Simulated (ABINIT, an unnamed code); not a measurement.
# Lattice dynamics of SnAs (Fm-3m) in two programs, part 3 of 4

How does SnAs (Fm-3m) vibrate, and is this structure a minimum?

ABINIT 10.8.3; DFT PBE, scalar-relativistic, plane waves, PseudoDojo norm-conserving pseudopotentials.

So far. Step 4 (Ground state): The cell stands at -0.77 GPa: the relaxation ran with a smoothed and higher cutoff, and the difference is a stress of the finite basis. Step 5 (Linear response at Γ): The acoustic modes at Γ come out as far as 5.0 cm⁻¹ from zero, where they should vanish, a small numerical error. The relaxed cell has a = 5.812 Å (conventional setting).

The database entry behind the starting cell differs from later determinations by our own check (an axis about 0.7 % short against later determinations), so it need not match the best structure at ambient conditions.

## 7. Interpolated phonon bands

anaddb transforms the dynamical matrices to force constants and back along the path; points of the mesh come back as solved, but for the sum rule and, in polar crystals, the LO-TO term at Γ; the rest is interpolation.

The input, anaddb.abi:

```
ddb_filepath "all_DDB"
output_file "anaddb.abo"
outdata_prefix "anaddb"
ifcflag 1
ngqpt 2 2 2
nqshft 1
q1shft 0.0 0.0 0.0
asr 1
chneut 0
dipdip 0
dipquad 0
quadquad 0
enunit 0
eivec 0
nph1l 62
qph1l 
    0.0 0.0 0.0 1.0
    0.05 0.0 0.05 1.0
    0.1 0.0 0.1 1.0
    0.15 0.0 0.15 1.0
    0.2 0.0 0.2 1.0
    0.25 0.0 0.25 1.0
    0.3 0.0 0.3 1.0
    0.35 0.0 0.35 1.0
    0.4 0.0 0.4 1.0
    0.45 0.0 0.45 1.0
    0.5 0.0 0.5 1.0
    0.5125 0.025 0.5125 1.0
    0.525 0.05 0.525 1.0
    0.5375 0.075 0.5375 1.0
    0.55 0.1 0.55 1.0
    0.5625 0.125 0.5625 1.0
    0.575 0.15 0.575 1.0
    0.5875 0.175 0.5875 1.0
    0.6 0.2 0.6 1.0
    0.6125 0.225 0.6125 1.0
    0.625 0.25 0.625 1.0
    0.375 0.375 0.75 1.0
    0.3375 0.3375 0.675 1.0
    0.3 0.3 0.6 1.0
    0.2625 0.2625 0.525 1.0
    0.225 0.225 0.45 1.0
    0.1875 0.1875 0.375 1.0
    0.15 0.15 0.3 1.0
    0.1125 0.1125 0.225 1.0
    0.075 0.075 0.15 1.0
    0.0375 0.0375 0.075 1.0
    0.0 0.0 0.0 1.0
    0.05 0.05 0.05 1.0
    0.1 0.1 0.1 1.0
    0.15 0.15 0.15 1.0
    0.2 0.2 0.2 1.0
    0.25 0.25 0.25 1.0
    0.3 0.3 0.3 1.0
    0.35 0.35 0.35 1.0
    0.4 0.4 0.4 1.0
    0.45 0.45 0.45 1.0
    0.5 0.5 0.5 1.0
    0.5 0.475 0.525 1.0
    0.5 0.45 0.55 1.0
    0.5 0.425 0.575 1.0
    0.5 0.4 0.6 1.0
    0.5 0.375 0.625 1.0
    0.5 0.35 0.65 1.0
    0.5 0.325 0.675 1.0
    0.5 0.3 0.7 1.0
    0.5 0.275 0.725 1.0
    0.5 0.25 0.75 1.0
    0.5 0.225 0.725 1.0
    0.5 0.2 0.7 1.0
    0.5 0.175 0.675 1.0
    0.5 0.15 0.65 1.0
    0.5 0.125 0.625 1.0
    0.5 0.1 0.6 1.0
    0.5 0.075 0.575 1.0
    0.5 0.05 0.55 1.0
    0.5 0.025 0.525 1.0
    0.5 0.0 0.5 1.0
```

The input, mrgddb.in:

```
all_DDB
merged
3
dfpt_gammao_DDB
dfpt_qo_DS1_DDB
dfpt_qo_DS2_DDB
```

Command:

```
mrgddb < mrgddb.in > mrgddb.log
OMP_NUM_THREADS=1 anaddb anaddb.abi > anaddb.log
```

anaddb.abo, the main output file:

```text
[banners, grids, parts of the stress and lines that vanish by symmetry left out]
-outvars_anaddb: echo values of input variables ----------------------

 Flags :
[...]
Phonon wavevector (reduced coordinates) :  0.00000  0.00000  0.00000
 Phonon energies in Hartree :
[...]
Phonon frequencies in cm-1    :
-  0.000000E+00  0.000000E+00  0.000000E+00  7.455808E+01  7.455808E+01
-  7.455808E+01
[...]
Phonon wavevector (reduced coordinates) :  0.05000  0.00000  0.05000
 Phonon energies in Hartree :
[...]
Phonon frequencies in cm-1    :
-  1.759976E+01  1.759976E+01  2.555159E+01  7.630972E+01  7.675402E+01
-  7.675402E+01
[...]
Phonon wavevector (reduced coordinates) :  0.10000  0.00000  0.10000
 Phonon energies in Hartree :
[...]
Phonon frequencies in cm-1    :
-  3.366273E+01  3.366273E+01  4.933270E+01  8.098326E+01  8.237265E+01
-  8.237265E+01
[...]
Phonon wavevector (reduced coordinates) :  0.15000  0.00000  0.15000
 Phonon energies in Hartree :
[...]
Phonon frequencies in cm-1    :
-  4.681973E+01  4.681973E+01  6.879216E+01  8.801471E+01  8.927309E+01
-  8.927309E+01
[...]
Phonon wavevector (reduced coordinates) :  0.20000  0.00000  0.20000
 Phonon energies in Hartree :
[...]
Phonon frequencies in cm-1    :
-  5.600862E+01  5.600862E+01  7.952367E+01  9.540865E+01  9.540865E+01
-  9.899484E+01
  Phonon wavevector (reduced coordinates) :  0.25000  0.00000  0.25000
 Phonon energies in Hartree :
[...]
Phonon frequencies in cm-1    :
-  6.058582E+01  6.058582E+01  8.193291E+01  9.948304E+01  9.948304E+01
-  1.116951E+02
  Phonon wavevector (reduced coordinates) :  0.30000  0.00000  0.30000
 Phonon energies in Hartree :
[...]
Phonon frequencies in cm-1    :
-  6.044042E+01  6.044042E+01  7.940984E+01  1.010755E+02  1.010755E+02
-  1.221546E+02
  Phonon wavevector (reduced coordinates) :  0.35000  0.00000  0.35000
 Phonon energies in Hartree :
[...]
Phonon frequencies in cm-1    :
-  5.614856E+01  5.614856E+01  7.351681E+01  1.005418E+02  1.005418E+02
-  1.295453E+02
  Phonon wavevector (reduced coordinates) :  0.40000  0.00000  0.40000
 Phonon energies in Hartree :
[...]
Phonon frequencies in cm-1    :
-  4.920592E+01  4.920592E+01  6.596985E+01  9.880971E+01  9.880971E+01
-  1.341699E+02
  Phonon wavevector (reduced coordinates) :  0.45000  0.00000  0.45000
 Phonon energies in Hartree :
[...]
Phonon frequencies in cm-1    :
-  4.234578E+01  4.234578E+01  5.934490E+01  9.707175E+01  9.707175E+01
-  1.366079E+02
  Phonon wavevector (reduced coordinates) :  0.50000  0.00000  0.50000
 Phonon energies in Hartree :
[...]
Phonon frequencies in cm-1    :
-  3.934196E+01  3.934196E+01  5.663899E+01  9.635542E+01  9.635542E+01
-  1.373563E+02
  Phonon wavevector (reduced coordinates) :  0.51250  0.02500  0.51250
 Phonon energies in Hartree :
[...]
Phonon frequencies in cm-1    :
-  3.971136E+01  4.015293E+01  5.691443E+01  9.649766E+01  9.659254E+01
-  1.373571E+02
  Phonon wavevector (reduced coordinates) :  0.52500  0.05000  0.52500
 Phonon energies in Hartree :
[...]
Phonon frequencies in cm-1    :
-  4.079043E+01  4.247514E+01  5.772530E+01  9.691898E+01  9.729356E+01
-  1.373582E+02
  Phonon wavevector (reduced coordinates) :  0.53750  0.07500  0.53750
 Phonon energies in Hartree :
[...]
Phonon frequencies in cm-1    :
-  4.249941E+01  4.603139E+01  5.902754E+01  9.760347E+01  9.842835E+01
-  1.373554E+02
[...]
Phonon wavevector (reduced coordinates) :  0.50000  0.47500  0.52500
 Phonon energies in Hartree :
[...]
Phonon frequencies in cm-1    :
-  9.740968E+01  9.757565E+01  1.199143E+02  1.199879E+02  1.311742E+02
-  1.403755E+02
  Phonon wavevector (reduced coordinates) :  0.50000  0.45000  0.55000
 Phonon energies in Hartree :
[...]
Phonon frequencies in cm-1    :
-  9.506435E+01  9.571617E+01  1.190534E+02  1.193168E+02  1.307025E+02
-  1.385545E+02
  Phonon wavevector (reduced coordinates) :  0.50000  0.42500  0.57500
 Phonon energies in Hartree :
[...]
Phonon frequencies in cm-1    :
-  9.146861E+01  9.288437E+01  1.173719E+02  1.177435E+02  1.301620E+02
-  1.360025E+02
  Phonon wavevector (reduced coordinates) :  0.50000  0.40000  0.60000
 Phonon energies in Hartree :
[...]
Phonon frequencies in cm-1    :
-  8.701714E+01  8.938322E+01  1.146946E+02  1.148070E+02  1.297083E+02
-  1.334236E+02
  Phonon wavevector (reduced coordinates) :  0.50000  0.37500  0.62500
 Phonon energies in Hartree :
[...]
Phonon frequencies in cm-1    :
-  8.220824E+01  8.553913E+01  1.098229E+02  1.115553E+02  1.293618E+02
-  1.314264E+02
  Phonon wavevector (reduced coordinates) :  0.50000  0.35000  0.65000
 Phonon energies in Hartree :
[...]
Phonon frequencies in cm-1    :
-  7.765456E+01  8.169161E+01  1.034093E+02  1.079894E+02  1.290834E+02
-  1.301228E+02
[...]
Phonon wavevector (reduced coordinates) :  0.50000  0.02500  0.52500
 Phonon energies in Hartree :
[...]
Phonon frequencies in cm-1    :
-  4.037007E+01  4.064798E+01  5.718472E+01  9.649539E+01  9.696949E+01
-  1.373568E+02
  Phonon wavevector (reduced coordinates) :  0.50000  0.00000  0.50000
 Phonon energies in Hartree :
[...]
Phonon frequencies in cm-1    :
-  3.934196E+01  3.934196E+01  5.663899E+01  9.635542E+01  9.635542E+01
-  1.373563E+02
-
```

Read from the output:

| Property | Result |
| --- | --- |
| lowest frequency on the path | 0 cm⁻¹ |

Anaddb. The phonon branches at the labelled points (cm⁻¹):

```
    point  branch 1  branch 2  branch 3  branch 4  branch 5  branch 6
        Γ         0         0         0        75        75        75
        X        39        39        57        96        96       137
        U        63        75        83       107       113       136
jump to K        63        75        83       107       113       136
        Γ         0         0         0        75        75        75
        L        98        98       120       120       131       141
        W        73        73        80        99       128       128
        X        39        39        57        96        96       137
```

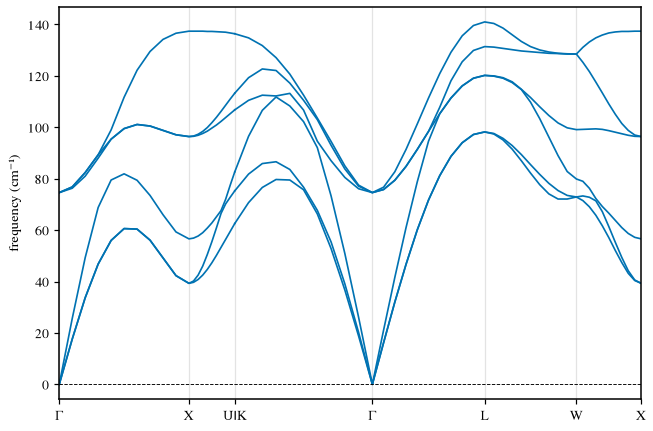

Phonon branches along the path.

All branches are real along the path.

## 8. Sums over the zone

Sums over the zone need many more wavevectors than were solved, so the interpolation is sampled on a dense mesh.

The input, anaddb.abi:

```
ddb_filepath "all_DDB"
output_file "anaddb.abo"
outdata_prefix "anaddb"
ifcflag 1
ngqpt 2 2 2
nqshft 1
q1shft 0.0 0.0 0.0
asr 1
chneut 0
dipdip 0
dipquad 0
quadquad 0
prtdos 2
ng2qpt 13 13 13
dosdeltae 4.5563e-06
ntemper 11
temperinc 100.0
tempermin 0.0
```

Command:

```
OMP_NUM_THREADS=1 anaddb anaddb.abi > anaddb.log
```

anaddb.abo, the main output file:

```text
-outvars_anaddb: echo values of input variables ----------------------

 Flags :
     ifcflag         1
 Miscellaneous information :
         asr         1
      chneut         0
 Interatomic Force Constants Inputs :
      dipdip         0
     dipquad         0
    quadquad         0
      ifcana         0
      ifcout         0
 Description of grid 1 :
        brav         1
       ngqpt         2         2         2
      nqshft         1
      q1shft
                     0.00000000E+00  0.00000000E+00  0.00000000E+00
 Phonon DOS information :
   dosdeltae  4.55630000E-06
    dossmear  4.55633525E-06
 Description of grid 2 (Fourier interp. or BZ sampling):
      ng2qpt        13        13        13
      ngrids         4
      q2shft         0.00000000E+00  0.00000000E+00  0.00000000E+00

================================================================================

 read the DDB information and perform some checks

  ==== Info on the Cryst% object ====
 Real(R)+Recip(G) space primitive vectors, cartesian coordinates (Bohr,Bohr^-1):
 R(1)=  0.0000000  5.4918850  5.4918850  G(1)= -0.0910434  0.0910434  0.0910434
 R(2)=  5.4918850  0.0000000  5.4918850  G(2)=  0.0910434 -0.0910434  0.0910434
 R(3)=  5.4918850  5.4918850  0.0000000  G(3)=  0.0910434  0.0910434 -0.0910434
 Unit cell volume ucvol=  3.3127929E+02 bohr^3
 Angles (23,13,12)=  6.00000000E+01  6.00000000E+01  6.00000000E+01 degrees
 Time-reversal symmetry is present
 Reduced atomic positions [iatom, xred, symbol]:
    1)    0.0000000  0.0000000  0.0000000  Sn
    2)    0.5000000  0.5000000  0.5000000  As

 DDB file with 3 blocks has been read.

================================================================================

 Calculation of the interatomic forces

       Homogeneous q point set in the B.Z.
 Grid q points  :        8
  1)   0.00000000E+00  0.00000000E+00  0.00000000E+00
  2)   5.00000000E-01  0.00000000E+00  0.00000000E+00
  3)   0.00000000E+00  5.00000000E-01  0.00000000E+00
  4)   5.00000000E-01  5.00000000E-01  0.00000000E+00
  5)   0.00000000E+00  0.00000000E+00  5.00000000E-01
  6)   5.00000000E-01  0.00000000E+00  5.00000000E-01
  7)   0.00000000E+00  5.00000000E-01  5.00000000E-01
  8)   5.00000000E-01  5.00000000E-01  5.00000000E-01

 The interatomic forces have been obtained

================================================================================

 Calculation of phonon density of states

 Average speed of sound partial sums:     0.1495077147E-02 (at units)
-                                   =           3.2708 [km/s]

 Debye frequency from partial sums:     0.8422011498E-03 (Ha)
-                                 =     0.5541417363E+01 (THz)
-Debye temperature from partial sums:     0.2659460890E+03 (K)

 Average speed of sound:     0.1849485892E-02 (at units)
-                      =           4.0461 [km/s]

 Debye frequency from DOS:     0.1041845331E-02 (Ha)
-                        =     0.6855012969E+01 (THz)
-Debye temperature from DOS:     0.3289887351E+03 (K)

-
```

Read from the output:

```
share of modes beyond 3i cm⁻¹ on the dense interpolated mesh : 0
zero-point energy per atom                                   : 18.26 meV
heat capacity at 300 K                                       : 24.46 J/(mol atoms K)
vibrational entropy at 300 K                                 : 44.73 J/(mol atoms K)
```

The phonon density of states has structure finer than the step of the table below, so its rows give means over 10 cm⁻¹, whole bins alone (the curve runs from -30 to 171 cm⁻¹). Peaks (cm⁻¹: height): 79.0: 0.0909, 111.0: 0.117, 126.0: 0.0812, 133.0: 0.0968.

Tetrahedra. Phonon density of states against wavenumber; means over each step:

```
wavenumber (cm⁻¹)  phonon density of states (1/cm⁻¹/cell)
                0                                  1.5e-6
               10                                  5.3e-5
               20                                  2.3e-4
               30                                 0.00114
               40                                 0.00286
               50                                  0.0111
               60                                  0.0304
               70                                  0.0663
               80                                  0.0864
               90                                  0.0636
              100                                  0.0767
              110                                   0.106
              120                                  0.0656
              130                                  0.0781
              140                                  0.0135
              150                                       0
```

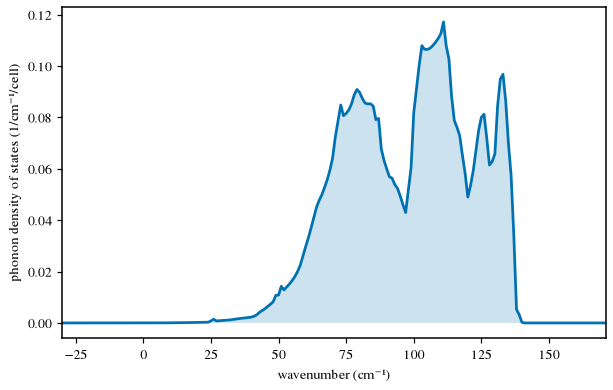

Phonon density of states against wavenumber.

Harmonic thermodynamic functions per atom, summed over the density of states scaled to three modes an atom; melting is ignored. Thermodynamic functions:

```
T (K)  F_vib (meV/atom)  S (J/mol-atom/K)  C_V (J/mol-atom/K)
    0             18.26                 0                   0
   50             17.24             6.852               13.47
  100             10.37             19.15               21.06
  200            -18.42             34.91               23.88
  300            -60.02             44.73               24.46
  400            -110.2              51.8               24.67
  500            -166.9             57.32               24.77
  600            -228.7             61.84               24.82
  700            -294.8             65.67               24.85
  800            -364.6             68.99               24.88
  900            -437.7             71.92               24.89
 1000            -513.6             74.54                24.9
```

At 300 K the heat capacity has reached 98 % of the Dulong-Petit value.

(Continued in part 4 of 4.)

[Host names and launcher messages were left out of these logs when they were recorded.]

[Logs are printed without paths, hosts, clocks, repeated set-up lines and the standing remarks that a program may print on its own settings, such as how far it seeks lower states.]

[Hosts, paths, dates, database ids (printed as entryN), source tags and the programs' standing remarks are cut or masked in the printed files.]
